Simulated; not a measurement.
# Electron bands of TlSe

A single layer of TlSe with an oblique cell, 1.1 Å from its lowest to its highest nuclei, a = 7.800 Å and b = 4.503 Å in the plane at 30.0°. The plot shows bands calculated with the PBE functional (a plane-wave cutoff of 420 eV and 12 × 12 × 1 k-points). Zero is the Fermi level.

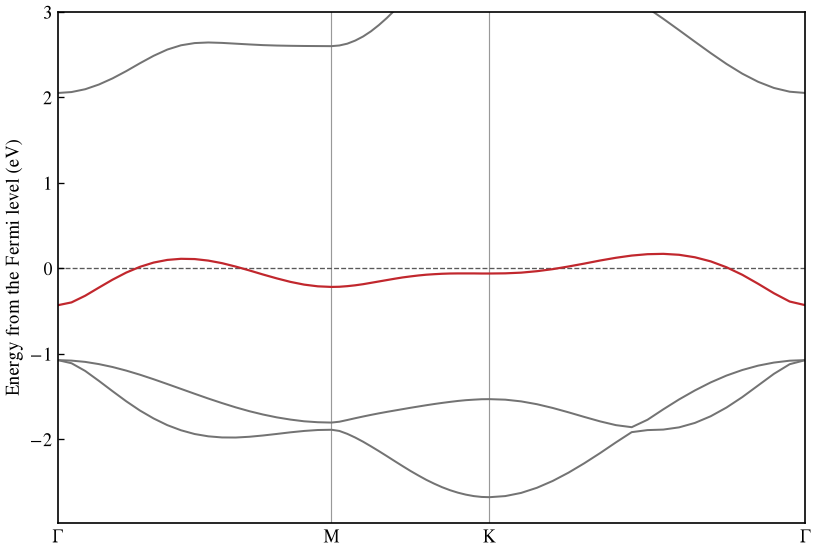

One band crosses the Fermi level on these lines, so there is no gap. It runs from −0.43 eV at Γ to 0.17 eV between Γ and K (about 45 % of the way from Γ). Spin–orbit coupling is left out.

Cost of the run (SCF and bands, PBE, TlSe, 2 atoms, k-mesh 12×12×1, cutoff 420 eV): 7.5 s of wall time on 4 threads of Intel Xeon 6975P-C (Granite Rapids), shared host.
